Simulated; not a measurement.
# HgSe: convergence and level of theory in optics

Settings are changed, step by step, from a base run on HgSe.

Main program and level: unnamed code; DFT, PBE, plane-wave PAW, default files, scalar-relativistic, independent-particle optical response without local fields.

**1. Starting point**

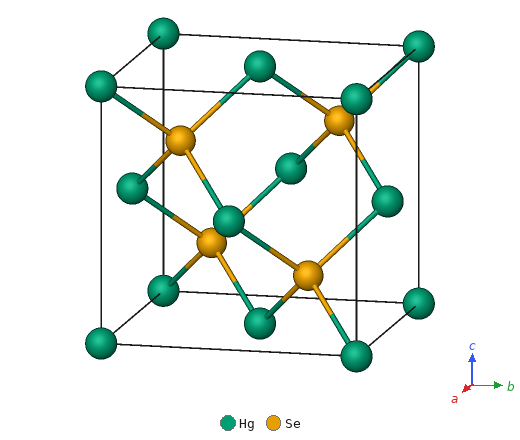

The cell as given, slightly off an axis (mercury teal, selenium orange). This picture shows the conventional cell, with its axes. Bonds to atoms that aren't drawn are left out. Some periodic images of atoms are drawn too.

**2. Spectrum**

With the density converged, the vertical transitions are summed over the zone.

Input file input.yaml:

```yaml
crystal:
  lattice:
    - [0.0, 3.039, 3.039]
    - [3.039, 0.0, 3.039]
    - [3.039, 3.039, 0.0]
  atoms:
    - { symbol: Hg, position: [0.0, 0.0, 0.0] }
    - { symbol: Se, position: [0.75, 0.75, 0.75] }
kpoints:
  mp_grid: { grid: [8, 8, 8] }
scf:
  occupations: { method: fermi_dirac, width: 0.1 }
hamiltonian:
  xc: pbe
  pseudopotentials: { kind: paw }
output:
  optics:
    e_range: [0, 30]
    de: 0.05
    sigma: 0.1
    drude_damping: 0.1
    nscf_kmesh: { grid: [11, 11, 11] }
    bands: auto
```

On the command line:

```
$ dft run input.yaml --threads 2 --pin off --max-ram 5120MiB --backend cpu --events-out ev --progress --plain --runs-dir out
```

Numbers of over 12 decimals in the logs are rounded to 6 here.

The log of the run:

```text
[...]
Crystal: 2 atoms, lattice volume = 56.133 Å³
Basis set: ecut = 420 eV, 1067 PW (Γ)
Bands: 22, of which v1, the nominal top of the filled ones, is band 18 counted from 1 (17 counted from 0)
[...]
Space group: F-43m (ITA 216), of the structure as read, at distance tolerance 3.8e-5 Å
k-points: 29 of 512 (time reversal used)
[...]
preconditioner: auto → none  [insulator: Δε(μ)=0.614 eV  Ē_g=11.329 eV  σ=0.100 eV  W_gap=0.85  n_scr=14 (ndim 8)  ℏωp=21.0 eV  f_vac=0.193  D(μ)=0.05/eV (n_scr^D=0)  ε∞_Penn≈4.4]
[...]
SCF 1 converged in 8 iterations: F = -19282.889407 eV  dr2 = 1.12e-12
[...]
SCF converged after 8 iterations
Free energy (F): -19282.889407 eV
[...]
Fermi energy:    9.087181 eV
[...]
(head of the table of spectra)
# intraband_term = drude
# n_periodic_directions = 3
# eps1_interband_at_0(xx yy zz xy xz yz) = 18.688383 18.688383 18.688383 0.000000 -0.000000 0.000000
# eps1_interband_at_0_completed(xx yy zz) = 18.705989 18.705989 18.705989
# k_sum = mesh_cells
# eps2_relative_error = 0.0007
# drude_weight_relative_error = 0.0021
# eps1_interband_at_0_relative_error = 0.0037
# f_sum_interband_n_eff(xx yy zz) = 25.067361 25.067361 25.067361
# f_sum_interband_n_eff_momentum_only(xx yy zz) = 15.295194 15.295194 15.295194
# fermi_ev = 9.104722
# fermi_mp_grid = 11 11 11
# fermi_mp_shift = 0 0 0
# occupation_method = fermi_dirac
# smearing_width_ev = 1e-1
# drude_damping_ev = 1e-1
# drude_plasma_energy_squared_ev2(xx yy zz xy xz yz) = 0.364337 0.364337 0.364337 -0.000000 0.000000 -0.000000
# drude_plasma_energy_ev(xx yy zz) = 0.603604 0.603604 0.603604
# f_sum_intraband_n_eff(xx yy zz) = 0.014832 0.014832 0.014832
# f_sum_n_eff(xx yy zz) = 25.082194 25.082194 25.082194 of n_electrons = 36.000000
```

It took 5.1 min on 2 threads of Arm Neoverse N1, shared host; peak memory 1.2 GiB; 8.7 min of CPU time.

Numbers from this step:

- main peak of the optical conductivity above 1 eV, first axis: 6.679 eV
- centre of weight of the strongest loss peak in the window: 14.69 eV
- Drude plasma energy, first axis: 0.6036 eV
- bands summed: 82
- spectra valid up to: 56.6349 eV
- program's estimate of the k-sum error in Im epsilon: 0.07 %
- electrons in the f-sum: 25.08

The Im ε, any direction has structure finer than the step of the table below, so its rows give means over 2 eV, whole bins alone (the curve runs from 0.3 to 30 eV). Peaks (eV: height): 2.1: 11.2, 5.1: 11.5, 6.7: 10.2.

Table of Im ε, any direction by photon energy; means over each step:

```
photon energy (eV)  Im ε, any direction
                 2                 7.64
                 4                 5.77
                 6                 7.34
                 8                 4.38
                10                 2.02
                12                 1.28
                14                0.879
                16                0.672
                18                0.791
                20                0.667
                22                0.530
                24                0.451
                26                0.500
                28                0.467
```

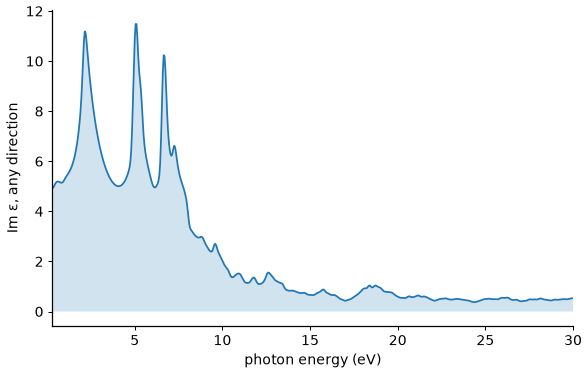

Im ε, any direction, plotted against photon energy.

**3. Spin-orbit coupling**

Does spin-orbit coupling matter here? It needs spinor wave functions, so it costs several times more.

This step: DFT, PBE, plane-wave PAW, default files, with spin-orbit coupling, independent-particle optical response without local fields.

input.yaml, the sections that differ from step 2:

```yaml
hamiltonian:
  xc: pbe
  pseudopotentials: { kind: paw_fr }
magnetization:
  noncollinear: true
  spin_orbit: true
output:
  optics:
    e_range: [0, 15]
    de: 0.05
    sigma: 0.1
    drude_damping: 0.1
    nscf_kmesh: { grid: [11, 11, 11] }
    bands: { spectra_wanted_up_to: 15 }
# crystal, kpoints, scf: as in step 2
```

The log of the run:

```text
[...]
Crystal: 2 atoms, lattice volume = 56.133 Å³
Basis set: ecut = 420 eV, 1067 PW (Γ)
Bands: 44, of which v1, the nominal top of the filled ones, is band 36 counted from 1 (35 counted from 0)
[...]
k-points: 29 of 512 (time reversal used)
[...]
SCF 1 converged in 9 iterations: F = -19323.710245 eV  dr2 = 8.62e-12
[...]
SCF converged after 9 iterations
Magnetization: |M| = 0.0000 μB,  M = (+0.0000, +0.0000, +0.0000) μB
[...]
Free energy (F): -19323.710245 eV
[...]
Fermi energy:    9.121904 eV
[...]
(head of the table of spectra)
# intraband_term = drude
# n_periodic_directions = 3
[...]
# eps1_interband_at_0_completed(xx yy zz) = 19.826416 19.826416 19.826416
# k_sum = mesh_cells
# eps2_relative_error = 0.0005
# drude_weight_relative_error = 0.0013
# eps1_interband_at_0_relative_error = 0.0037
# f_sum_interband_n_eff(xx yy zz) = 16.180408 16.180408 16.180408
# f_sum_interband_n_eff_momentum_only(xx yy zz) = 11.926983 11.926983 11.926983
# fermi_ev = 9.132481
# fermi_mp_grid = 11 11 11
# fermi_mp_shift = 0 0 0
# occupation_method = fermi_dirac
# smearing_width_ev = 1e-1
# drude_damping_ev = 1e-1
[...]
# drude_plasma_energy_ev(xx yy zz) = 0.580151 0.580151 0.580151
# f_sum_intraband_n_eff(xx yy zz) = 0.013702 0.013702 0.013702
# f_sum_n_eff(xx yy zz) = 16.194110 16.194110 16.194110 of n_electrons = 36.000000
```

It took 24 min on 2 threads; peak memory 1.6 GiB; 25 min of CPU time.

Read-outs, printed or worked out from the files:

* main peak of the optical conductivity above 1 eV, first axis: 6.635 eV
* Drude plasma energy, first axis: 0.5802 eV
* bands summed: 80
* spectra valid up to: 26.16 eV
* program's estimate of the k-sum error in Im epsilon: 0.05 %
* electrons in the f-sum: 16.19

The runs together. Im ε against photon energy; read off at these points:

```
photon energy (eV)  base run  spin-orbit coupling
               2.0      9.19                 9.63
               4.0      5.01                 4.93
               5.0      10.9                 10.6
               5.1      11.5                 10.6
               6.0      5.11                 5.42
               6.6      9.56                 9.63
               8.0      4.17                 4.44
              10.0      2.03                 1.87
              12.0      1.13                 1.29
              14.0     0.834                0.914
              16.0     0.738                    -
              18.0     0.883                    -
              20.0     0.595                    -
              22.0     0.450                    -
              24.0     0.443                    -
              26.0     0.547                    -
              28.0     0.489                    -
              30.0     0.531                    -
```

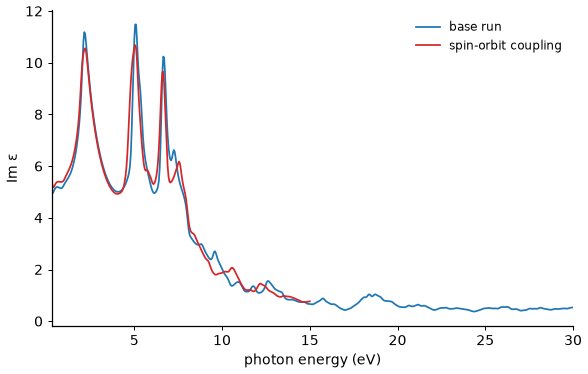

Im ε against photon energy.

The conductivity's main peak above 1 eV goes from 6.68 to 6.63 eV and the Drude plasma energy along the first axis goes from 0.604 to 0.580 eV, at 4.6 times the base run's time.

**4. A changed input**

In this try the input is made faulty on purpose, to show what that does.

This step: DFT, PBE, plane-wave PAW, default files, scalar-relativistic, independent-particle optical response without local fields.

input.yaml, the sections that differ from step 3:

```yaml
scf:
  occupations: { method: fermi_dirac, width: 0.1 }
  max_iter: 60
hamiltonian:
  xc: pbe
  pseudopotentials: { kind: paw }
output:
  optics:
    e_range: [0, 30]
    de: 0.05
    sigma: 0.1
    drude_damping: 0.1
    nscf_kmesh: { grid: [11, 11, 11] }
    bands: auto
    NEDOS: 2000
# crystal, kpoints: as in step 3
# magnetization: removed
```

The log of the run:

```text
Error: YAML parse error: error: line 25 column 5: unknown field `NEDOS`, expected one of e_range, de, sigma, scheme, scissors, drude_damping, nscf_kmesh, kdotp_interpolation, bands, direct_gap_floor, off_mesh_gap_check, smearing_carriers
  --> <input>:25:5
   |
23 |     nscf_kmesh: { grid: [11, 11, 11] }
24 |     bands: auto
25 |     NEDOS: 2000
   |     ^ unknown field `NEDOS`, expected one of e_range, de, sigma, scheme, scissors, drude_damping, nscf_kmesh, kdotp_interpolation, bands, direct_gap_floor, off_mesh_gap_check, smearing_carriers
```

Wall time 0.02 s (2 threads); peak memory 0.09 GiB.

The run ended with an error.

The program's message: “Error: YAML parse error: error: line 25 column 5: unknown field `NEDOS`, expected one of e_range, de, sigma, scheme, scissors, drude_damping, nscf_kmesh, kdotp_interpolation, bands, direct_gap_floor, …”

The change that led to it: output.optics.NEDOS = 2000.

The base run's input doesn't have this fault.

**5. Volume, +4 %**

Deforming the cell changes overlaps and with them gaps and oscillator strengths.

input.yaml: that of step 4 with these lines changed.

```diff
@@ -2,5 +2,5 @@
   lattice:
-    - [0.0, 3.039, 3.039]
-    - [3.039, 0.0, 3.039]
-    - [3.039, 3.039, 0.0]
+    - [0.0, 3.0789914282, 3.0789914282]
+    - [3.0789914282, 0.0, 3.0789914282]
+    - [3.0789914282, 3.0789914282, 0.0]
   atoms:
@@ -12,3 +12,2 @@
   occupations: { method: fermi_dirac, width: 0.1 }
-  max_iter: 60
 hamiltonian:
@@ -24,2 +23 @@
     bands: auto
-    NEDOS: 2000
```

The log of the run:

```text
[...]
Crystal: 2 atoms, lattice volume = 58.379 Å³
Basis set: ecut = 420 eV, 1139 PW (Γ)
Bands: 22, of which v1, the nominal top of the filled ones, is band 18 counted from 1 (17 counted from 0)
[...]
k-points: 29 of 512 (time reversal used)
[...]
SCF 1 converged in 9 iterations: F = -19282.938621 eV  dr2 = 2.19e-12
[...]
SCF converged after 9 iterations
Free energy (F): -19282.938621 eV
[...]
Fermi energy:    8.448822 eV
[...]
(head of the table of spectra)
# intraband_term = drude
# n_periodic_directions = 3
[...]
# eps1_interband_at_0_completed(xx yy zz) = 18.947877 18.947877 18.947877
# k_sum = mesh_cells
# eps2_relative_error = 0.0007
# drude_weight_relative_error = 0.0019
# eps1_interband_at_0_relative_error = 0.0037
# f_sum_interband_n_eff(xx yy zz) = 25.146272 25.146272 25.146272
# f_sum_interband_n_eff_momentum_only(xx yy zz) = 15.325951 15.325951 15.325951
# fermi_ev = 8.459638
# fermi_mp_grid = 11 11 11
# fermi_mp_shift = 0 0 0
# occupation_method = fermi_dirac
# smearing_width_ev = 1e-1
# drude_damping_ev = 1e-1
[...]
# drude_plasma_energy_ev(xx yy zz) = 0.613553 0.613553 0.613553
# f_sum_intraband_n_eff(xx yy zz) = 0.015938 0.015938 0.015938
# f_sum_n_eff(xx yy zz) = 25.162210 25.162210 25.162210 of n_electrons = 36.000000
```

Run time: 5.1 min. Hardware: 2 threads; peak memory 1.3 GiB; 9.5 min of CPU time.

Numbers from this step:

* main peak of the optical conductivity above 1 eV, first axis: 6.640 eV
* centre of weight of the strongest loss peak in the window: 14.42 eV
* Drude plasma energy, first axis: 0.6136 eV
* bands summed: 85
* spectra valid up to: 56.3928 eV
* program's estimate of the k-sum error in Im epsilon: 0.07 %
* electrons in the f-sum: 25.16

The atoms keep their fractional positions in the strained cell; they aren't relaxed.

The Im ε has structure finer than the step of the table below, so its rows give means over 2.5 eV, whole bins alone (the curve runs from 0.3 to 30 eV). Peaks (eV: height): base run 2.15: 11.2, 5.10: 11.5, 6.65: 10.2; volume, +4 % 2.10: 11.6, 5.00: 8.82, 6.65: 9.74.

The runs together. Table of Im ε by photon energy; means over each step:

```
photon energy (eV)  base run  volume, +4 %
               2.5      7.29          7.48
               5.0      6.51          6.10
               7.5      5.47          5.32
              10.0      2.05          1.84
              12.5      1.21          1.16
              15.0     0.753         0.730
              17.5     0.700         0.705
              20.0     0.695         0.636
              22.5     0.508         0.473
              25.0     0.471         0.461
              27.5     0.470         0.457
```

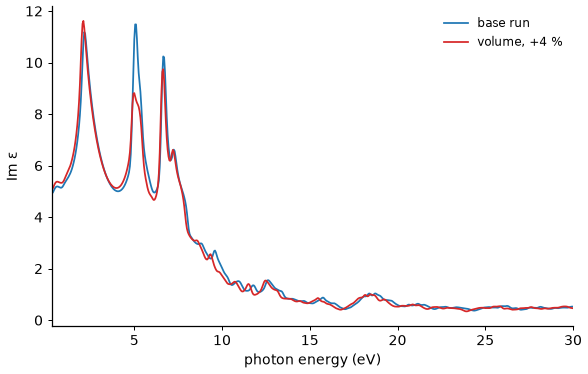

Im ε against photon energy.

The conductivity's main peak above 1 eV goes from 6.68 to 6.64 eV, the Drude plasma energy along the first axis goes from 0.604 to 0.614 eV and the centre of weight of the strongest loss peak goes from 14.7 to 14.4 eV, at about the same cost.

**6. Sum at the mesh points, shifted, 11×11×11**

How good is the plain sum over mesh points?

input.yaml, the sections that differ from step 5:

```yaml
crystal:
  lattice:
    - [0.0, 3.039, 3.039]
    - [3.039, 0.0, 3.039]
    - [3.039, 3.039, 0.0]
  atoms:
    - { symbol: Hg, position: [0.0, 0.0, 0.0] }
    - { symbol: Se, position: [0.75, 0.75, 0.75] }
output:
  optics:
    e_range: [0, 30]
    de: 0.05
    sigma: 0.1
    drude_damping: 0.1
    nscf_kmesh: { grid: [11, 11, 11], shift: [0.5, 0.5, 0.5] }
    kdotp_interpolation: "off"
    bands: auto
# kpoints, scf, hamiltonian: as in step 5
```

The log of the run:

```text
[...]
Crystal: 2 atoms, lattice volume = 56.133 Å³
Basis set: ecut = 420 eV, 1067 PW (Γ)
Bands: 22, of which v1, the nominal top of the filled ones, is band 18 counted from 1 (17 counted from 0)
[...]
k-points: 29 of 512 (time reversal used)
[...]
SCF 1 converged in 8 iterations: F = -19282.889407 eV  dr2 = 1.12e-12
[...]
SCF converged after 8 iterations
Free energy (F): -19282.889407 eV
[...]
Fermi energy:    9.087181 eV
[...]
(head of the table of spectra)
# intraband_term = drude
# n_periodic_directions = 3
[...]
# eps1_interband_at_0_completed(xx yy zz) = 21.637628 21.637628 21.637628
# k_sum = mesh_points (output.optics.kdotp_interpolation: off)
# f_sum_interband_n_eff(xx yy zz) = 25.051463 25.051463 25.051463
# f_sum_interband_n_eff_momentum_only(xx yy zz) = 15.297827 15.297827 15.297827
# fermi_ev = 9.103937
# fermi_mp_grid = 11 11 11
# fermi_mp_shift = 1 1 1
# occupation_method = fermi_dirac
# smearing_width_ev = 1e-1
# intraband_participation_number = 15.862800 of 1331 mesh points
# intraband_mesh_spread = 2.769230
# drude_damping_ev = 1e-1
[...]
# drude_plasma_energy_ev(xx yy zz) = 0.561419 0.561419 0.561419
# intraband_mesh_error_estimate(xx yy zz lowest highest) = -0.185198 -0.185198 -0.185198 -0.185198 -0.185198
# f_sum_intraband_n_eff(xx yy zz) = 0.012832 0.012832 0.012832
# f_sum_n_eff(xx yy zz) = 25.064387 25.064387 25.064387 of n_electrons = 36.000000
```

It took 1.8 min on 2 threads; peak memory 0.79 GiB; 3.4 min of CPU time.

Numbers from this step:

| Property | Result |
| --- | --- |
| centre of weight of the strongest loss peak in the window | 14.79 eV |
| Drude plasma energy, first axis | 0.5614 eV |
| bands summed | 82 |
| spectra valid up to | 56.7479 eV |
| electrons in the f-sum | 25.06 |

The sum runs over mesh points 0.16 Å⁻¹ apart with no interpolation, so peaks are partly noise of the mesh, and the Drude plasma energy, a sum over the Fermi surface, isn't converged.

The Im ε has structure finer than the step of the table below, so its rows give means over 2.5 eV, whole bins alone (the curve runs from 0.3 to 30 eV). Peaks (eV: height): base run 2.15: 11.2, 5.10: 11.5, 6.65: 10.2; sum at the mesh points, shifted, 11×11×11 0.65: 10.5, 1.30: 11.2, 1.85: 13.0, 2.50: 11.1, 5.05: 11.6, 5.30: 10.8, 6.70: 10.4.

The runs together. The Im ε by photon energy; means over each step:

```
photon energy (eV)  base run  sum at the mesh points, shifted, 11×11×11
               2.5      7.29                                       7.34
               5.0      6.51                                       6.56
               7.5      5.47                                       5.44
              10.0      2.05                                       2.05
              12.5      1.21                                       1.21
              15.0     0.753                                      0.756
              17.5     0.700                                      0.698
              20.0     0.695                                      0.698
              22.5     0.508                                      0.506
              25.0     0.471                                      0.471
              27.5     0.470                                      0.472
```

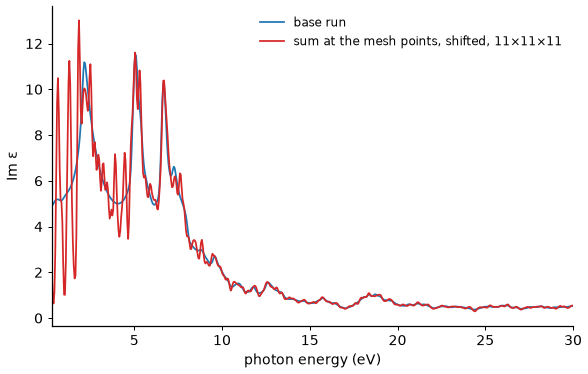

Im ε against photon energy.

The Drude plasma energy along the first axis goes from 0.604 to 0.561 eV and the centre of weight of the strongest loss peak goes from 14.7 to 14.8 eV, in 35 % of the base run's time.

[end of part 1 of 2]

[Logs are printed without paths, hosts, clocks, repeated set-up lines and the standing remarks that a program may print on its own settings, such as how far it seeks lower states.]

[Hosts, paths, dates, database ids (printed as entryN), source tags and the programs' standing remarks are cut or masked in the printed files.]
